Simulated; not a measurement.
Run report: Si₃₁N, geometry relaxation (part 1 of 3)

- system: Si₃₁N (defect cell, 32 atoms in the cell)
- method: DFT PBE, scalar-relativistic, plane waves, PAW, spin-polarised

The structure derives from a Materials Project entry. Figures and captions count atoms from 1; the log counts them from 0 in places.

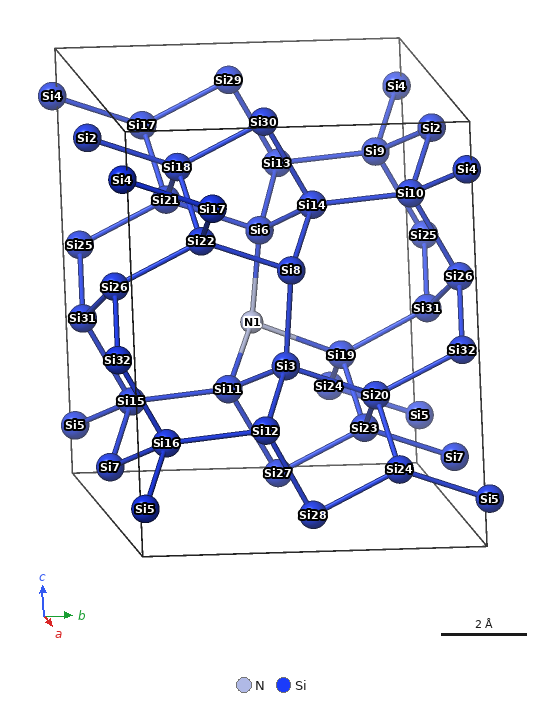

Figure 1. The structure as given in the input (ball-and-stick view of the cell of the calculation, seen slightly off an axis; atoms are numbered from 1 in the order of the input). An atom can appear more than once, as a periodic image.

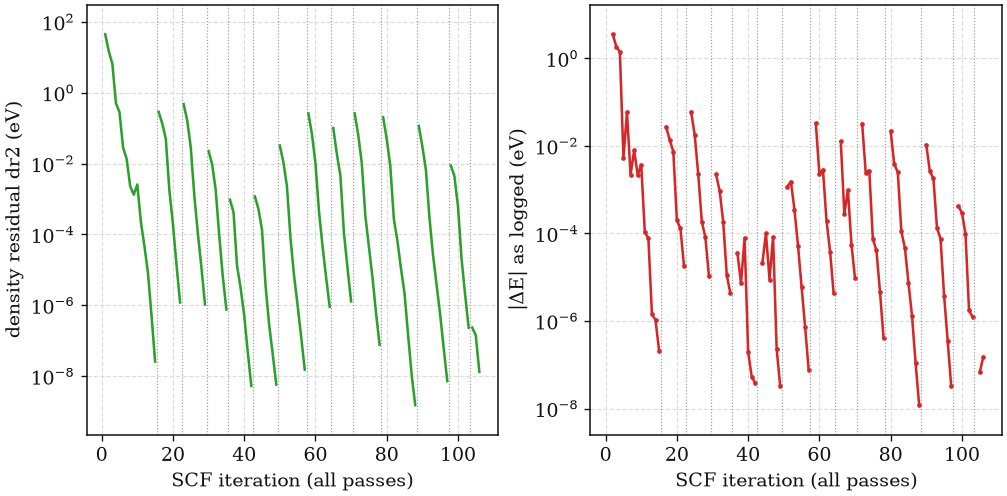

Figure 2. Convergence of the self-consistent field: density residual dr2 and size of the energy change against the SCF iteration. The dotted lines part the SCF passes of the relaxation: geometry steps, rejected trials and re-solves on a re-selected basis. The 14 passes take 3 to 15 iterations each, 106 in all.

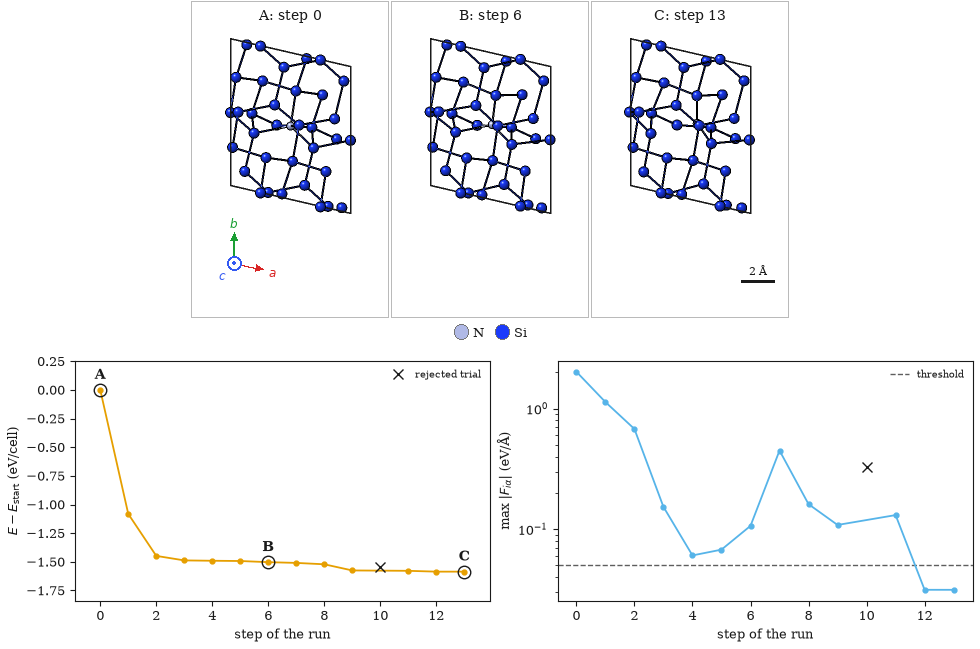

Figure 3. Frames of the relaxation (ball-and-stick view of the cell of the calculation (origin shifted), along the c axis) above the curves, on which the letters mark them (the first geometry is step 0 here and step 1 in the log).

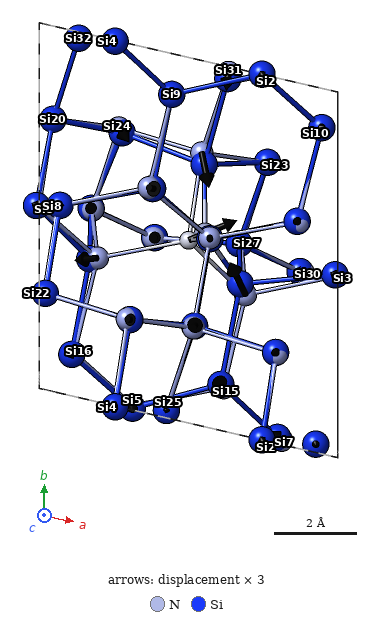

Figure 4. Start (faint) and end (solid) with the displacements as black arrows, magnified 3 times (ball-and-stick view of the cell of the calculation (origin shifted), along the c axis). The energy falls by 1.586 eV per cell of the calculation in 13 geometry steps. Largest force component: 2 eV/Å at the start, 0.031 eV/Å at the end. The line search rejected the trial step at point 10 (counted from 0) and went back. The atom that moves furthest is N1 (0.43 Å). Largest moves by element: N 0.43 Å, Si 0.40 Å. The cell doesn't change. Distances before and after: N1–Si12 2.389 → 3.023 Å, N1–Si19 2.360 → 1.861 Å, N1–Si11 2.406 → 1.916 Å, N1–Si6 2.266 → 1.842 Å. Among the angles that change: N1–Si19–Si24 105.7° → 118.6°, N1–Si6–Si21 106.7° → 118.3°, N1–Si11–Si15 116.6° → 127.0°. (Atoms are counted from 1 in the order of the input.)

These pictures come from the run below.

The input:
```yaml
crystal:
  lattice:
    - [-1.0e-06, -7.691861, 0.0]
    - [6.1674, 1.922965, 6.288814]
    - [-7.661131, 1.922965, 6.288814]
  atoms:
    - { symbol: "N", position: [0.2197701426, 0.4955638715, 0.3869570625], spin: 0.5 }
    - { symbol: Si, position: [0.468491, 0.992512, 0.881452] }
    - { symbol: Si, position: [0.718491, 0.492512, 0.381452] }
    - { symbol: Si, position: [0.968491, 0.992512, 0.881452] }
    - { symbol: Si, position: [0.031509, 0.007488, 0.118548] }
    - { symbol: Si, position: [0.2904039286, 0.5154282227, 0.6163198373], spin: 0.5 }
    - { symbol: Si, position: [0.531509, 0.007488, 0.118548] }
    - { symbol: Si, position: [0.781509, 0.507488, 0.618548] }
    - { symbol: Si, position: [0.163349, 0.885698, 0.767698] }
    - { symbol: Si, position: [0.663349, 0.885698, 0.767698] }
    - { symbol: Si, position: [0.4103136525, 0.3827367588, 0.2691597597], spin: 0.5 }
    - { symbol: Si, position: [0.9143273025, 0.3891736965, 0.270660733], spin: 0.5 }
    - { symbol: Si, position: [0.086651, 0.614302, 0.732302] }
    - { symbol: Si, position: [0.586651, 0.614302, 0.732302] }
    - { symbol: Si, position: [0.336651, 0.114302, 0.232302] }
    - { symbol: Si, position: [0.836651, 0.114302, 0.232302] }
    - { symbol: Si, position: [0.014327, 0.241397, 0.815911] }
    - { symbol: Si, position: [0.514327, 0.241397, 0.815911] }
    - { symbol: Si, position: [0.2637971389, 0.7429508422, 0.3129114516], spin: 0.5 }
    - { symbol: Si, position: [0.764327, 0.741397, 0.315911] }
    - { symbol: Si, position: [0.235673, 0.258603, 0.684089] }
    - { symbol: Si, position: [0.735673, 0.258603, 0.684089] }
    - { symbol: Si, position: [0.485673, 0.758603, 0.184089] }
    - { symbol: Si, position: [0.985673, 0.758603, 0.184089] }
    - { symbol: Si, position: [0.146394, 0.019898, 0.565679] }
    - { symbol: Si, position: [0.646394, 0.019898, 0.565679] }
    - { symbol: Si, position: [0.396394, 0.519898, 0.065679] }
    - { symbol: Si, position: [0.896394, 0.519898, 0.065679] }
    - { symbol: Si, position: [0.103606, 0.480102, 0.934321] }
    - { symbol: Si, position: [0.603606, 0.480102, 0.934321] }
    - { symbol: Si, position: [0.353606, 0.980102, 0.434321] }
    - { symbol: Si, position: [0.853606, 0.980102, 0.434321] }
magnetization:
  spin_polarized: true
basis:
  ecutwfc: 420
  fft_grid_basis: typed
kpoints:
  mp_grid: { grid: [2, 2, 1] }
hamiltonian:
  xc: pbe
  pseudopotentials: { kind: paw }
scf:
  occupations: { method: gaussian, width: 0.05 }
output:
  forces: true
  stress: false
  eigenvalues: false
  bader: false
  write_density: false
  volumetric_format: npy
  populations: true
relax:
  adjacent_minimum: "off"
  max_steps: 30
  f_tol: 0.05
```

Launch command:
```bash
dft run input.yaml --threads 4 --pin off --max-ram 10240MiB --backend cpu --events-out ev --progress --plain --runs-dir out
```

The program's output:
```
settings of this run that can trade accuracy for cost: output.eigenvalues: false. Do not mix this run's numbers with those of runs without the same settings; the input reference describes each key
Engine: dft, aarch64-unknown-linux-gnu
Pseudopotentials: kind: paw
Pseudopotential: N, paw, valence charge 5, recommended cutoff 420 eV (normal), N.paw
Pseudopotential: Si, paw, valence charge 4, recommended cutoff 420 eV (normal), Si.paw
Functional definition: PBE
  parameter kappa = 0.804
  parameter beta = 0.06672455060314922
  exchange = pbe_x(kappa = kappa, mu = beta*pi^2/3)
  correlation = pbe_c(beta = beta)
Crystal: 32 atoms, lattice volume = 668.923 Å³
Basis set: ecut = 420 eV, 13067 PW (Γ), exchange–correlation on 108×128×144 points (8 copies of the dense FFT grid, shifted against one another)
Bands: 98, of which v1, the nominal top of the filled ones, is band 65 counted from 1 (64 counted from 0)
Symmetry: 1 space group operations
Space group: P1 (ITA 1), of the structure as read, at distance tolerance 8.7e-5 Å
Magnetic group: BNS 1.1 (UNI 1), of the structure as read, at distance tolerance 8.7e-5 Å
k-points: 4
Non-local potential: N, projectors of the file, l = 0: 2, l = 1: 2, l = 2: 1
Non-local potential: Si, projectors of the file, l = 0: 2, l = 1: 2, l = 2: 2
PAW form: soft (Blöchl's): semilocal exchange-correlation on the pseudo side does not see the compensation charge
PAW one-centre angular grid: N, 110 points (default); XC on 64 Gauss nodes
PAW one-centre angular grid: Si, 110 points (default); XC on 64 Gauss nodes
Initial density: superposition of atomic densities (chi_scale 0.1, normalization cell, long waves kept (reshape's long-wave potential 0.42 eV rms))
Starting moments: Σ|m| = 2.5 μB on 5 of 32 sites
Initial wavefunctions: pseudopotential atomic-orbital guess
Functional: x = pbe(κ = 0.804, μ = 0.2195149727645171), c = pbe(β = 0.06672455060314922)
SCF iter   1: F=—  HF=-20095.221207 eV  |F-HF|=—  |Δ(HF+E_count)|=         —  Δρ=3.01e-2 (↑3.01e-2 ↓2.67e-2)  dr2=4.47e1  dr2_m=1.12e-1  M=0.743 μB ∫|m|=0.934 μB  β_m=0.30  ethr=3.10e-3  ⟨swp⟩=7.1  Hψ=3977  notcnv=0  defer=48
preconditioner: auto → Kerker (q_TF=auto, 2.074 Å⁻¹)  [metal: Δε(μ)=0.027 eV  Ē_g=7.967 eV  σ=0.050 eV  W_gap=0.29  n_scr=106 (ndim 8)  ℏωp=16.3 eV  f_vac=0.000  D(μ)=10.34/eV (n_scr^D=52)]
spin=Collinear: Kerker preconditioning applied to the charge; magnetization (m = ρ↑ − ρ↓) channel mixes plain (no charge-response kernel on spin).
SCF iter   2: F=—  HF=-20091.665423 eV  |F-HF|=—  |Δ(HF+E_count)|=    3.56e0  Δρ=1.84e-2 (↑1.84e-2 ↓1.81e-2)  dr2=1.48e1  dr2_m=9.51e-2  M=0.342 μB ∫|m|=0.563 μB  β_m=0.30  ethr=3.10e-3  ⟨swp⟩=3.0  Hψ=1502  notcnv=0  defer=209
SCF iter   3: F=—  HF=-20089.810302 eV  |F-HF|=—  |Δ(HF+E_count)|=    1.86e0  Δρ=1.16e-2 (↑1.16e-2 ↓1.13e-2)  dr2=6.52e0  dr2_m=6.49e-2  M=0.003 μB ∫|m|=0.391 μB  β_m=0.30  ethr=3.10e-3  ⟨swp⟩=2.9  Hψ=977  notcnv=0  defer=213
SCF iter   4: F=—  HF=-20088.404472 eV  |F-HF|=—  |Δ(HF+E_count)|=    1.41e0  Δρ=3.90e-3 (↑3.73e-3 ↓3.90e-3)  dr2=5.08e-1  dr2_m=3.63e-2  M=0.000 μB ∫|m|=0.298 μB  β_m=0.30  ethr=3.10e-3  ⟨swp⟩=4.5  Hψ=1356  notcnv=0  defer=213
SCF iter   5: F=—  HF=-20088.409835 eV  |F-HF|=—  |Δ(HF+E_count)|=   5.36e-3  Δρ=3.31e-3 (↑2.84e-3 ↓3.31e-3)  dr2=2.84e-1  dr2_m=2.06e-2  M=0.000 μB ∫|m|=0.236 μB  β_m=0.30  ethr=3.94e-4  ⟨swp⟩=2.5  Hψ=802  notcnv=0  defer=222
SCF iter   6: F=—  HF=-20088.468683 eV  |F-HF|=—  |Δ(HF+E_count)|=   5.88e-2  Δρ=1.67e-3 (↑1.67e-3 ↓1.47e-3)  dr2=2.85e-2  dr2_m=1.22e-2  M=0.000 μB ∫|m|=0.183 μB  β_m=0.30  ethr=2.20e-4  ⟨swp⟩=3.5  Hψ=1138  notcnv=0  defer=222
SCF iter   7: F=—  HF=-20088.470876 eV  |F-HF|=—  |Δ(HF+E_count)|=   2.19e-3  Δρ=1.34e-3 (↑1.34e-3 ↓1.04e-3)  dr2=1.37e-2  dr2_m=7.12e-3  M=0.000 μB ∫|m|=0.145 μB  β_m=0.30  ethr=2.21e-5  ⟨swp⟩=1.8  Hψ=992  notcnv=0  defer=222
SCF iter   8: F=—  HF=-20088.478758 eV  |F-HF|=—  |Δ(HF+E_count)|=   7.88e-3  Δρ=9.11e-4 (↑9.11e-4 ↓7.98e-4)  dr2=2.31e-3  dr2_m=4.23e-3  M=0.000 μB ∫|m|=0.115 μB  β_m=0.30  ethr=1.07e-5  ⟨swp⟩=2.0  Hψ=948  notcnv=0  defer=222
Mixer restart at iter 8: flushing history
spin-set hold released at iteration 8 (site moments contracting): the magnetisation degrees of freedom join the quasi-Newton model from the next iteration; the mixer history was flushed
SCF iter   9: F=—  HF=-20088.480933 eV  |F-HF|=—  |Δ(HF+E_count)|=   2.18e-3  Δρ=6.70e-4 (↑6.53e-4 ↓6.70e-4)  dr2=1.33e-3  dr2_m=2.55e-3  M=0.000 μB ∫|m|=0.092 μB  β_m=0.65  ethr=1.79e-6  ⟨swp⟩=1.9  Hψ=871  notcnv=0  defer=222
SCF iter  10: F=—  HF=-20088.484633 eV  |F-HF|=—  |Δ(HF+E_count)|=   3.70e-3  Δρ=3.60e-4 (↑3.60e-4 ↓1.30e-4)  dr2=2.58e-3  dr2_m=1.05e-4  M=0.000 μB ∫|m|=0.025 μB  β_m=0.54  ethr=1.03e-6  ⟨swp⟩=2.5  Hψ=1131  notcnv=0  defer=222
SCF iter  11: F=—  HF=-20088.484526 eV  |F-HF|=—  |Δ(HF+E_count)|=   1.07e-4  Δρ=6.71e-5 (↑6.29e-5 ↓6.71e-5)  dr2=2.27e-4  dr2_m=1.82e-5  M=-0.000 μB ∫|m|=0.012 μB  β_m=0.77  ethr=1.03e-6  ⟨swp⟩=2.2  Hψ=1167  notcnv=0  defer=222
SCF iter  12: F=—  HF=-20088.484604 eV  |F-HF|=—  |Δ(HF+E_count)|=   7.81e-5  Δρ=2.73e-5 (↑2.73e-5 ↓1.80e-5)  dr2=4.70e-5  dr2_m=5.54e-7  M=0.000 μB ∫|m|=0.003 μB  β_m=0.83  ethr=4.84e-8  ⟨swp⟩=2.2  Hψ=2441  notcnv=0
SCF iter  13: F=—  HF=-20088.484605 eV  |F-HF|=—  |Δ(HF+E_count)|=   1.42e-6  Δρ=1.02e-5 (↑1.02e-5 ↓9.35e-6)  dr2=8.09e-6  dr2_m=3.52e-7  M=0.000 μB ∫|m|=0.002 μB  β_m=0.92  ethr=3.64e-8  ⟨swp⟩=3.2  Hψ=1850  notcnv=0
SCF iter  14: F=—  HF=-20088.484606 eV  |F-HF|=—  |Δ(HF+E_count)|=   1.06e-6  Δρ=5.25e-6 (↑3.33e-6 ↓5.25e-6)  dr2=4.96e-7  dr2_m=9.44e-8  M=0.000 μB ∫|m|=0.001 μB  β_m=0.96  ethr=6.27e-9  ⟨swp⟩=3.0  Hψ=1655  notcnv=0
SCF iter  15: F=-20088.484606 eV  HF=-20088.484606 eV  |F-HF|=9.68e-10  |Δ(HF+E_count)|=   2.12e-7  Δρ=1.03e-6 (↑1.03e-6 ↓8.85e-7)  dr2=2.59e-8  dr2_m=4.53e-9  M=0.000 μB ∫|m|=0.000 μB  ethr=3.85e-10  ⟨swp⟩=2.5  Hψ=1334  notcnv=0
WARN: the starting moments were not kept: the SCF closed with an absolute magnetisation of 2.9e-4 μB, where they sum to 2.5 μB in size (5 sites). That is at most 0.1 of that sum. Measured as dr2_m measures the in/out step, that magnetisation stands 6.8e-9 eV from none, at or under the dr2_threshold of 6.3e-5 eV: it is no larger than a step whose dr2_m would equal this threshold. The system may hold no moment; this SCF shows only that its start led to no more than that. To try another start: raise the starting moments (crystal.atoms[].spin, magnetization.per_species, magnetization.initial_magnetization, or on a non-collinear deck that types none of these the spinor_matrix: blocks that start its atoms; where the total moment is fixed, keep their sum and leave initial_magnetization as it is; typed ones take the place of any that the run laid by itself, positive ones on a crystal's lanthanoids without a Hubbard term where scf.initial_density.shell_occupations: [] is typed) or, if the notice of its spin-set hold's release reads "site moments contracting" or "site moments show no strong build", lengthen the hold (scf.mixing.spin_hold: { on: { confirm: 4 } }). Each may lead to a state that holds a moment. A second SCF, from the converged charge density, with the starting moments and any scf.initial_density.shell_occupations laid on it anew, would have followed, and was not run: the deck does not ask for one (magnetization.retry_lost_moments is false, the default). To let it run, set magnetization.retry_lost_moments: true and run the deck again, where that key's refused combinations let it; where memory then withholds it, that run's warning says so.
SCF 1 converged in 15 iterations: F = -20088.484606 eV  dr2 = 2.59e-8
  greatest PAW one-centre occupation: 0.822 electrons in one spin orbital (limit 2), on the N atom at site 0 (counted from 0), in its partial waves of l = 0
relax step   1: F+E_penalty+E_count = -20088.48460641 eV  Δ(F+E_penalty+E_count) = +0.000e0 eV  max|allowed force component| = 2.023e0 eV/Å  Δτ_max = 0.0000 Å  (15 SCF iters, dr2 threshold 6.25e-5 eV, accepted)
Initial density: handed on by an earlier stage of this run
Starting moments: Σ|m| = 2.5 μB on 5 of 32 sites; this step starts from the density that it was given
Initial wavefunctions: those handed on with the density
iter 1 solved again at ethr=2.19e-4 eV; its pass at ethr=3.10e-3 eV (dr2=2.82e-1 eV) is discarded
```

The run behind this (32 atoms in its input) needed 1.9 min of wall time on 4 threads of Arm Neoverse V1, with a peak memory of 1.9 GiB. The host was shared, so the time is rough. The program was a development build.
